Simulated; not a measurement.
**Polarisability and absorbance of two-dimensional MoI2O2 (model structure)**

A sheet has no bulk dielectric constant, so the results for MoI2O2 (model structure) are given per area. The cell was made here by substitution or stacking, whether or not such a phase is known.

Main program and level: unnamed code; DFT, PBE, plane-wave PAW, default files, scalar-relativistic, independent-particle optical response without local fields.

### 1. Starting point

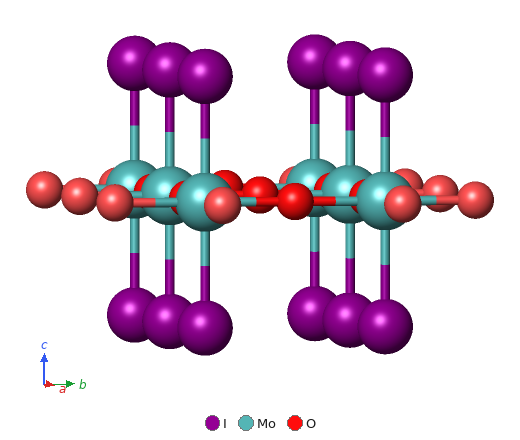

The cell as given, from the side, with the c axis up (iodine purple, molybdenum teal, oxygen red). 2×1×1 cells are drawn. Some periodic images of atoms are drawn too.

The cell holds 5 atoms: 2 I, 1 Mo and 2 O. Cell: a = 3.701 Å, b = 3.856 Å, c = 34.355 Å, α = 90.0°, β = 90.0°, γ = 90.0°. All W replaced by Mo in a single layer of WI2O2. Vacuum lies along c. The height across the vacuum is the one that the program set for its solve, not the one typed.

### 2. Relaxation

Spectra hang on bond lengths, so the cell is first brought to its minimum.

This step: DFT, PBE, plane-wave PAW, default files, scalar-relativistic, relaxation.

Input file input.yaml:

```yaml
crystal:
  lattice:
    - [3.70121734, 0.0, 0.0]
    - [0.0, 3.85574741, 0.0]
    - [0.0, 0.0, 21.34500075]
  atoms:
    - { symbol: I, position: [0.0, 0.0, 0.62362897] }
    - { symbol: I, position: [0.0, 0.0, 0.37637103] }
    - { symbol: Mo, position: [0.0, 0.0, 0.5] }
    - { symbol: O, position: [0.5, 0.0, 0.5] }
    - { symbol: O, position: [0.0, 0.5, 0.5] }
  periodic: [true, true, false]
kpoints:
  mp_grid: { grid: [7, 7, 1] }
scf:
  occupations: { method: fermi_dirac, width: 0.05 }
hamiltonian:
  xc: pbe
  pseudopotentials: { kind: paw }
output:
  forces: true
  stress: true
relax:
  f_tol: 0.02
  max_steps: 50
  cell: {}
```

Started as:

```
dft run input.yaml --threads 4 --pin off --max-ram 8192MiB --backend cpu --events-out ev --progress --plain --runs-dir out
```

Numbers of over 12 decimals in the logs are rounded to 6 here.

Output:

```text
Warning: crystal.periodic: the lattice vector that does not repeat stood 0.000° off the slab's normal, 21.345 Å along it as the deck builds it. The run solves the slab on a vector along the normal, 34.355 Å long, with every atom where it was (on the deck's vector they left 16.07 Å outside them, and the widest stretch free of ions among them is 2.64 Å). A fractional position that the run reports is one of the run's ce [...]
crystal.periodic: the lattice vector that does not repeat stood 0.000° off the slab's normal, 21.345 Å along it as the deck builds it. The run solves the slab on a vector along the normal, 34.355 Å long, with every atom where it was (on the deck's vector they left 16.07 Å outside them, and the widest stretch free of ions among them is 2.64 Å). A fractional position that the run reports is one of the run's cell, which [...]
Engine: dft, aarch64-unknown-linux-gnu
Pseudopotentials: kind: paw
Pseudopotential: I, paw, valence charge 17, recommended cutoff 420 eV (normal), I.paw
Pseudopotential: Mo, paw, valence charge 14, recommended cutoff 420 eV (normal), Mo.paw
Pseudopotential: O, paw, valence charge 6, recommended cutoff 420 eV (normal), O.paw
Functional definition: PBE
  parameter kappa = 0.804
  parameter beta = 0.066725
  exchange = pbe_x(kappa = kappa, mu = beta*pi^2/3)
  correlation = pbe_c(beta = beta)
Crystal: 5 atoms, lattice volume = 490.285 Å³
Basis set: ecut = 420 eV, 9551 PW (Γ), exchange–correlation on 50×54×480 points (8 copies of the dense FFT grid, shifted against one another)
Bands: 36, of which v1, the nominal top of the filled ones, is band 30 counted from 1 (29 counted from 0)
Symmetry: 8 space group operations
Space group: Pmmm (ITA 47), of the structure as read, at distance tolerance 7.9e-5 Å
k-points: 16 of 49
Non-local potential: I, projectors of the file, l = 0: 2, l = 1: 2, l = 2: 2, l = 3: 2
Non-local potential: Mo, projectors of the file, l = 0: 3, l = 1: 2, l = 2: 2, l = 3: 1
Non-local potential: O, projectors of the file, l = 0: 2, l = 1: 2, l = 2: 1
PAW form: soft (Blöchl's): semilocal exchange-correlation on the pseudo side does not see the compensation charge
PAW one-centre angular grid: I, 590 points (default); XC on 64 Gauss nodes
PAW one-centre angular grid: Mo, 590 points (default); XC on 64 Gauss nodes
PAW one-centre angular grid: O, 110 points (default); XC on 64 Gauss nodes
Initial density: superposition of atomic densities (neutral atoms: chi_scale 0, normalization atom), corrected by the library's trained network
Initial wavefunctions: pseudopotential atomic-orbital guess
Functional: x = pbe(κ = 0.804, μ = 0.219515), c = pbe(β = 0.066725)
SCF iter   1: F=—  HF=-21117.276129 eV  |F-HF|=—  |Δ(HF+E_count)|=         —  Δρ=4.71e-3  dr2=5.26e-1  ethr=1.77e-3  ⟨swp⟩=13.2  Hψ=3676  notcnv=0  defer=1
preconditioner: auto → LDOS  [insulator: Δε(μ)=0.228 eV  Ē_g=8.536 eV  σ=0.050 eV  W_gap=0.57  n_scr=60 (ndim 8)  ℏωp=9.1 eV  f_vac=0.739  D(μ)=0.58/eV (n_scr^D=4)  ε∞_Penn≈2.1  β→1.0]
SCF iter   2: F=—  HF=-21117.629587 eV  |F-HF|=—  |Δ(HF+E_count)|=   3.53e-1  Δρ=1.40e-2  dr2=5.24e0  ethr=8.76e-4  ⟨swp⟩=5.6  Hψ=1580  notcnv=0  defer=12  recentre
SCF iter   3: F=—  HF=-21117.234062 eV  |F-HF|=—  |Δ(HF+E_count)|=   3.96e-1  Δρ=1.93e-3  dr2=6.80e-2  ethr=8.76e-4  ⟨swp⟩=4.8  Hψ=1313  notcnv=0  defer=4
SCF iter   4: F=—  HF=-21117.228943 eV  |F-HF|=—  |Δ(HF+E_count)|=   5.12e-3  Δρ=6.29e-4  dr2=3.48e-3  ethr=1.13e-4  ⟨swp⟩=3.5  Hψ=957  notcnv=0  defer=4
SCF iter   5: F=—  HF=-21117.228172 eV  |F-HF|=—  |Δ(HF+E_count)|=   7.71e-4  Δρ=3.01e-4  dr2=1.20e-3  ethr=5.80e-6  ⟨swp⟩=3.0  Hψ=1015  notcnv=0  defer=4
SCF iter   6: F=—  HF=-21117.228112 eV  |F-HF|=—  |Δ(HF+E_count)|=   6.01e-5  Δρ=8.05e-5  dr2=2.50e-5  ethr=2.01e-6  ⟨swp⟩=2.1  Hψ=896  notcnv=0  defer=4
SCF iter   7: F=—  HF=-21117.228072 eV  |F-HF|=—  |Δ(HF+E_count)|=   3.95e-5  Δρ=3.03e-5  dr2=6.72e-6  ethr=4.17e-8  ⟨swp⟩=3.3  Hψ=1255  notcnv=0  defer=4
SCF iter   8: F=—  HF=-21117.228073 eV  |F-HF|=—  |Δ(HF+E_count)|=   7.01e-7  Δρ=1.58e-5  dr2=2.74e-6  ethr=1.12e-8  ⟨swp⟩=2.7  Hψ=962  notcnv=0  defer=4
SCF iter   9: F=—  HF=-21117.228073 eV  |F-HF|=—  |Δ(HF+E_count)|=   3.11e-8  Δρ=4.22e-6  dr2=1.06e-7  ethr=4.56e-9  ⟨swp⟩=1.7  Hψ=605  notcnv=0  defer=4
SCF iter  10: F=-21117.228073 eV  HF=-21117.228073 eV  |F-HF|=3.04e-8  |Δ(HF+E_count)|=   2.26e-8  Δρ=1.88e-6  dr2=4.58e-8  ethr=1.67e-10  ⟨swp⟩=6.7  Hψ=2421  notcnv=0
SCF 1 converged in 10 iterations: F = -21117.228073 eV  dr2 = 4.58e-8
  greatest PAW one-centre occupation: 0.999 electrons in one spin orbital (limit 2), on the I atom at site 1 (counted from 0), in its partial waves of l = 2
relax step   1: F+E_penalty+E_count = -21117.22807309 eV  Δ(F+E_penalty+E_count) = +0.000e0 eV  max|allowed force component| = 1.009e0 eV/Å  Δτ_max = 0.0000 Å  P = +2.414 N/m  Ω = 490.285 Å³  fix = [c, alpha, beta]  reactions: c +0.000 N/m  (10 SCF iters, dr2 threshold 1.00e-7 eV, accepted)
Crystal: 5 atoms, lattice volume = 496.057 Å³
Basis set: ecut = 420 eV, 9643 PW (Γ), exchange–correlation on 50×54×480 points (8 copies of the dense FFT grid, shifted against one another)
Initial density: handed on by an earlier stage of this run
Initial wavefunctions: those handed on with the density
iter 1 solved again at ethr=8.19e-4 eV; its pass at ethr=3.10e-3 eV (dr2=4.92e-1 eV) is discarded
SCF iter   1: F=—  HF=-21117.386484 eV  |F-HF|=—  |Δ(HF+E_count)|=         —  Δρ=5.30e-3  dr2=4.85e-1  ethr=8.19e-4  ⟨swp⟩=2.1  Hψ=3855  notcnv=0
preconditioner: auto → LDOS  [metal: Δε(μ)=0.068 eV  Ē_g=7.515 eV  σ=0.050 eV  W_gap=0.30  n_scr=64 (ndim 8)  ℏωp=8.8 eV  f_vac=0.727  D(μ)=1.39/eV (n_scr^D=6)  β→1.0]
SCF iter   2: F=—  HF=-21117.525410 eV  |F-HF|=—  |Δ(HF+E_count)|=   1.39e-1  Δρ=1.06e-2  dr2=2.52e0  ethr=8.08e-4  ⟨swp⟩=4.8  Hψ=1220  notcnv=0  defer=1  recentre
SCF iter   3: F=—  HF=-21117.354797 eV  |F-HF|=—  |Δ(HF+E_count)|=   1.71e-1  Δρ=1.83e-3  dr2=3.91e-2  ethr=8.08e-4  ⟨swp⟩=4.1  Hψ=1132  notcnv=0  defer=8
SCF iter   4: F=—  HF=-21117.352224 eV  |F-HF|=—  |Δ(HF+E_count)|=   2.57e-3  Δρ=6.33e-4  dr2=2.97e-3  ethr=6.52e-5  ⟨swp⟩=2.8  Hψ=911  notcnv=0  defer=8
SCF iter   5: F=—  HF=-21117.351994 eV  |F-HF|=—  |Δ(HF+E_count)|=   2.31e-4  Δρ=1.48e-4  dr2=3.83e-4  ethr=4.94e-6  ⟨swp⟩=2.1  Hψ=845  notcnv=0  defer=8
SCF iter   6: F=—  HF=-21117.351986 eV  |F-HF|=—  |Δ(HF+E_count)|=   7.81e-6  Δρ=3.68e-5  dr2=4.20e-6  ethr=6.38e-7  ⟨swp⟩=1.9  Hψ=740  notcnv=0  defer=8
SCF iter   7: F=—  HF=-21117.351992 eV  |F-HF|=—  |Δ(HF+E_count)|=   5.77e-6  Δρ=1.71e-5  dr2=9.35e-7  ethr=8.33e-10  ⟨swp⟩=8.0  Hψ=2966  notcnv=0
[...]
iter 1 solved again at ethr=3.80e-5 eV; its pass at ethr=3.10e-3 eV (dr2=2.28e-2 eV) is discarded
SCF iter   1: F=—  HF=-21117.404822 eV  |F-HF|=—  |Δ(HF+E_count)|=         —  Δρ=1.50e-3  dr2=2.57e-2  ethr=3.80e-5  ⟨swp⟩=2.2  Hψ=3522  notcnv=0
preconditioner: auto → LDOS  [metal: Δε(μ)=0.025 eV  Ē_g=7.570 eV  σ=0.050 eV  W_gap=0.12  n_scr=64 (ndim 8)  ℏωp=8.8 eV  f_vac=0.731  D(μ)=2.13/eV (n_scr^D=8)  β→1.0]
SCF iter   2: F=—  HF=-21117.408162 eV  |F-HF|=—  |Δ(HF+E_count)|=   3.34e-3  Δρ=1.82e-3  dr2=6.95e-2  ethr=3.80e-5  ⟨swp⟩=4.0  Hψ=1457  notcnv=0  recentre
SCF iter   3: F=—  HF=-21117.402800 eV  |F-HF|=—  |Δ(HF+E_count)|=   5.36e-3  Δρ=4.78e-4  dr2=2.66e-3  ethr=3.80e-5  ⟨swp⟩=3.1  Hψ=1116  notcnv=0
SCF iter   4: F=—  HF=-21117.402625 eV  |F-HF|=—  |Δ(HF+E_count)|=   1.75e-4  Δρ=1.01e-4  dr2=4.51e-5  ethr=4.44e-6  ⟨swp⟩=2.1  Hψ=862  notcnv=0
SCF iter   5: F=—  HF=-21117.402614 eV  |F-HF|=—  |Δ(HF+E_count)|=   1.07e-5  Δρ=1.89e-5  dr2=1.15e-6  ethr=7.51e-8  ⟨swp⟩=3.2  Hψ=1085  notcnv=0
SCF iter   6: F=-21117.402615 eV  HF=-21117.402615 eV  |F-HF|=2.48e-7  |Δ(HF+E_count)|=   7.76e-7  Δρ=5.02e-6  dr2=4.98e-8  ethr=8.33e-10  ⟨swp⟩=6.9  Hψ=2577  notcnv=0
SCF 3 converged in 6 iterations: F = -21117.402615 eV  dr2 = 4.98e-8
relax step   3: F+E_penalty+E_count = -21117.40261538 eV  Δ(F+E_penalty+E_count) = -5.062e-2 eV  max|allowed force component| = 1.549e-1 eV/Å  Δτ_max = 0.0606 Å  P = -0.016 N/m  Ω = 495.928 Å³  energy of the carried Pulay correction = -1.821e-3 eV  fix = [c, alpha, beta]  reactions: c +0.000 N/m  (6 SCF iters, dr2 threshold 5.00e-7 eV, accepted)
[...]
relax step   4: F+E_penalty+E_count = -21117.40690353 eV  Δ(F+E_penalty+E_count) = -4.288e-3 eV  max|allowed force component| = 2.261e-3 eV/Å  Δτ_max = 0.0210 Å  P = -0.190 N/m  Ω = 496.922 Å³  energy of the carried Pulay correction = -2.139e-3 eV  fix = [c, alpha, beta]  reactions: c -0.000 N/m  (5 SCF iters, dr2 threshold 5.00e-7 eV, accepted)
[...]
relax step   5: F+E_penalty+E_count = -21117.40729519 eV  Δ(F+E_penalty+E_count) = -3.917e-4 eV  max|allowed force component| = 5.034e-4 eV/Å  Δτ_max = 0.0001 Å  P = +0.022 N/m  Ω = 496.098 Å³  energy of the carried Pulay correction = -1.875e-3 eV  fix = [c, alpha, beta]  reactions: c +0.000 N/m  (5 SCF iters, dr2 threshold 4.60e-8 eV, accepted)
[...]
relax step   6: F+E_penalty+E_count = -21117.41041178 eV  Δ(F+E_penalty+E_count) = -3.117e-3 eV  max|allowed force component| = 5.300e-4 eV/Å  Δτ_max = 0.0000 Å  P = +0.064 N/m  Ω = 496.098 Å³  fix = [c, alpha, beta]  reactions: c +0.000 N/m  stress off target by 1.13e-1 N/m on what of the cell is left free  SCF on the basis re-selected at this cell (its energy is not comparable with the rows above)  (8 SCF iters)
[...]
relax step   7: F+E_penalty+E_count = -21117.41035649 eV  Δ(F+E_penalty+E_count) = +5.528e-5 eV  max|allowed force component| = 2.844e-5 eV/Å  Δτ_max = 0.0001 Å  P = +0.000 N/m  Ω = 496.349 Å³  energy of the carried Pulay correction = -8.110e-5 eV  fix = [c, alpha, beta]  reactions: c +0.000 N/m  (5 SCF iters, dr2 threshold 1.37e-8 eV, accepted)
iter 1 solved again at ethr=1.12e-6 eV; its pass at ethr=3.10e-3 eV (dr2=6.75e-4 eV) is discarded
SCF iter   1: F=—  HF=-21117.410285 eV  |F-HF|=—  |Δ(HF+E_count)|=         —  Δρ=2.87e-5  dr2=1.99e-7  ethr=1.12e-6  ⟨swp⟩=5.4  Hψ=5514  notcnv=0
eigensolver tolerance schedule: the retry pair's looser diagonalisation over-reported the residual by 3395.38 of it (diagonalisation noise at an unbounded share of the residual, at the tolerance the schedule requests for it); recorded, not acted on — ethr = c·dr2/N_el stays at c = 1.0e-1
preconditioner: auto → LDOS  [metal: Δε(μ)=0.117 eV  Ē_g=7.577 eV  σ=0.050 eV  W_gap=0.45  n_scr=64 (ndim 8)  ℏωp=8.8 eV  f_vac=0.732  D(μ)=2.00/eV (n_scr^D=8)  β→1.0]
SCF iter   2: F=—  HF=-21117.410421 eV  |F-HF|=—  |Δ(HF+E_count)|=   1.35e-4  Δρ=9.03e-6  dr2=4.45e-7  ethr=3.31e-10  ⟨swp⟩=5.2  Hψ=1941  notcnv=0
SCF iter   3: F=—  HF=-21117.410421 eV  |F-HF|=—  |Δ(HF+E_count)|=  4.84e-10  Δρ=3.14e-6  dr2=2.00e-8  ethr=3.31e-10  ⟨swp⟩=2.4  Hψ=839  notcnv=0
SCF iter   4: F=—  HF=-21117.410421 eV  |F-HF|=—  |Δ(HF+E_count)|=   1.19e-7  Δρ=1.19e-6  dr2=1.57e-8  ethr=3.34e-11  ⟨swp⟩=3.8  Hψ=1370  notcnv=0
SCF iter   5: F=—  HF=-21117.410420 eV  |F-HF|=—  |Δ(HF+E_count)|=   3.68e-7  Δρ=1.09e-6  dr2=5.03e-9  ethr=2.61e-11  ⟨swp⟩=3.4  Hψ=1172  notcnv=0
SCF iter   6: F=—  HF=-21117.410421 eV  |F-HF|=—  |Δ(HF+E_count)|=   4.56e-7  Δρ=2.08e-7  dr2=2.62e-10  ethr=8.38e-12  ⟨swp⟩=2.4  Hψ=821  notcnv=0
SCF iter   7: F=—  HF=-21117.410421 eV  |F-HF|=—  |Δ(HF+E_count)|=   8.75e-8  Δρ=6.64e-8  dr2=3.96e-11  ethr=1.00e-12  ⟨swp⟩=2.4  Hψ=887  notcnv=0
SCF iter   8: F=-21117.410421 eV  HF=-21117.410421 eV  |F-HF|=1.89e-10  |Δ(HF+E_count)|=  4.00e-10  Δρ=1.47e-8  dr2=1.76e-12  ethr=1.00e-12  ⟨swp⟩=8.9  Hψ=3216  notcnv=0
SCF 8 converged in 8 iterations: F = -21117.410421 eV  dr2 = 1.76e-12
relax step   8: F+E_penalty+E_count = -21117.41042101 eV  Δ(F+E_penalty+E_count) = -6.452e-5 eV  max|allowed force component| = 4.387e-5 eV/Å  Δτ_max = 0.0000 Å  P = +0.001 N/m  Ω = 496.349 Å³  fix = [c, alpha, beta]  reactions: c +0.000 N/m  stress off target by 3.10e-3 N/m on what of the cell is left free  SCF on the basis re-selected at this cell (its energy is not comparable with the rows above)  (8 SCF iters)
basis re-selected at this cell: Δ(F+E_penalty+E_count) = -6.452e-5 eV, ΔP = +0.000 N/m vs the last step (what re-selecting the basis moved, of the pressure what is left beyond the Pulay correction that the steps carried, after the strain that the cell walked since its last selection, with what the two solves' SCF thresholds leave and, on support functions, any second-order correction that the steps lacked; it is no m [...]
SCF converged after 8 iterations
Free energy (F): -21117.410421 eV
Harris-Foulkes:  -21117.410421 eV  (|F-HF|=1.89e-10)
Internal energy: -21117.395129 eV  (E = F + TS)
E sigma→0 (E₀):  -21117.402775 eV
Entropy (-TS):   -0.015292 eV (-3.058 meV/atom)
Fermi energy:    -5.301892 eV
--- Per-component energies (eV) ---
  E_band       = -1756.805043
  E_kinetic    = 1160.661520
  E_local      = -145189.395378  (includes V_loc(G=0)·N_el)
  E_nonlocal   = 52.895674
  E_hartree    = 71965.702662
  E_xc         = -583.113337
  E_vxc        = -668.876873  (∫ρ·V_xc dr)
  E_paw        = -13146.667978  (= ΣΔE_a)
  E_vpaw       = -1043.500402  (= ΣTr[D̂ρ^β])
  E_aug_tail   = 0.004882  (compensation charges beyond the density's cutoff)
  E_ewald      = 64622.516827
  E_smearing   = -0.015292  (= −TS)
  E_closure    = 0.000000  (closes the sum)
  Σ components = -21117.410421   (vs F -21117.410421, Δ=0.00e0)
--- Forces (eV/Å), atoms counted from 1 ---
  atom   1  I      0.00000000     0.00000000     0.00004387
  atom   2  I      0.00000000     0.00000000    -0.00004387
  atom   3  Mo     0.00000000     0.00000000     0.00000000
  atom   4  O     -0.00000000     0.00000000     0.00000000
  atom   5  O      0.00000000     0.00000000     0.00000000
  max |Σ_I F_I| component: 6.78e-21 eV/Å
--- 2D stress c σ (N/m, compression-positive) ---
        0.003099       0.000000       0.000000
        0.000000      -0.001735      -0.000000
        0.000000      -0.000000       0.000000
  P = ½ c Tr σ = 0.0007 N/m
--- Relaxed structure (6 steps of the walk, 6 accepted, 2 SCFs on fresh bases) ---
  F+E_penalty+E_count = -21117.41042101 eV   max|allowed force component| = 4.387e-5 eV/Å   (the final SCF, on the basis selected at the relaxed cell)
  cell:  # Å, volume = 496.3490 Å³
    - [3.800934, 0, 0]
    - [0, 3.801030, 0]
    - [0, 0, 34.355442]
  atoms:
    - { symbol: I, position: [-1.5013475608634998e-18, 0, 0.390374] }
    - { symbol: I, position: [1.5013475608634998e-18, 0, 0.230925] }
    - { symbol: Mo, position: [0, 0, 0.310649] }
    - { symbol: O, position: [0.500000, 0, 0.310649] }
    - { symbol: O, position: [0, 0.5, 0.310649] }
```

Wall time 29 s (4 threads of Arm Neoverse V2, shared host); peak memory 0.95 GiB; 1.8 min of CPU time.

With the open boundary the program solves in a cell lengthened to 34.4 Å along the normal; volumes below are of that cell.

The steps of the relaxation:

```
step  energy less that of the first step (eV)  largest force component (eV/Å)  volume (Å³)
   1                                   0.0000                          1.0092       490.29
   2                                  -0.1239                          0.5290       496.06
   3                                  -0.1745                          0.1548       495.93
   4                                  -0.1788                          0.0023       496.92
   5                                  -0.1792                          0.0005       496.10
  6*                                  -0.1823                          0.0005       496.10
   7                                  -0.1823                          0.0000       496.35
  8*                                  -0.1823                          0.0000       496.35
```

Relaxation steps marked * repeat the geometry before them on a plane-wave basis chosen anew for their cell, so energy and pressure can jump there.

The run keeps the 8 symmetry operations that it works with, so distortions that break them were not tested.

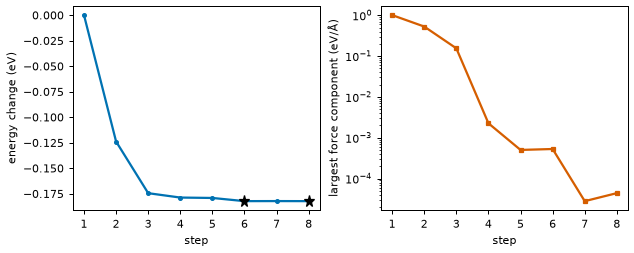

Energy and largest force along the relaxation. Stars mark steps on a basis chosen anew.

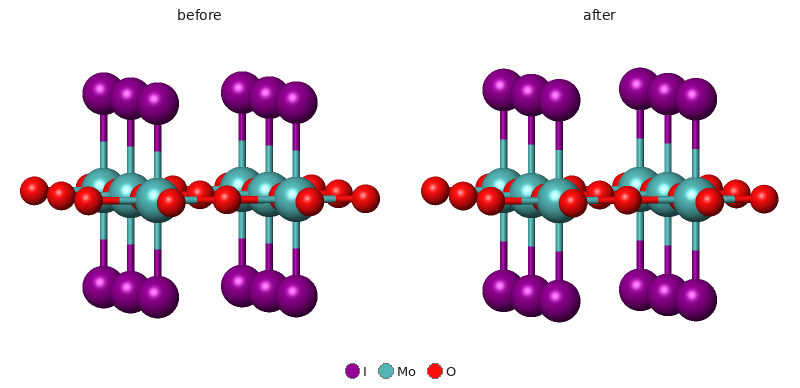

The structure before and after the relaxation, drawn at the same scale.

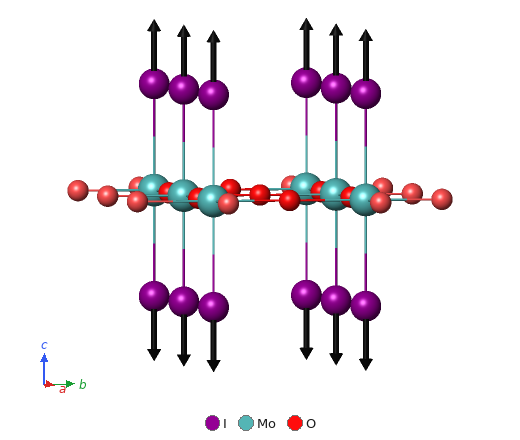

Displacements in the relaxation, exaggerated, measured against the changing cell; the longest in the cell stands for 0.10 Å. 2×1×1 cells are drawn. Some periodic images of atoms are drawn too.

```
cell as run  before  after  change
      a (Å)   3.701  3.801  +2.7 %
      b (Å)   3.856  3.801  -1.4 %
```

The atoms that moved most (Å, along periodic axes as changes of fractional coordinates times the final cell, across vacuum about the mean position):

```csv
atom,dx,dy,dz,length
I2,0.000,0.000,-0.100,0.100
I1,0.000,0.000,0.100,0.100
```

Final coordinates:

```xyz
5
Lattice="3.8009 0.0000 0.0000 0.0000 3.8010 0.0000 0.0000 0.0000 34.3554" Properties=species:S:1:pos:R:3
I     0.0000    0.0000   13.4115
I     0.0000    0.0000    7.9335
Mo    0.0000    0.0000   10.6725
O     1.9005    0.0000   10.6725
O     0.0000    1.9005   10.6725
```

The relaxation ends with a largest force component of 4.4e-5 eV/Å.

[end of part 1 of 2]

[Logs are printed without paths, hosts, clocks, repeated set-up lines and the standing remarks that a program may print on its own settings, such as how far it seeks lower states.]

[Hosts, paths, dates, database ids (printed as entryN), source tags and the programs' standing remarks are cut or masked in the printed files.]
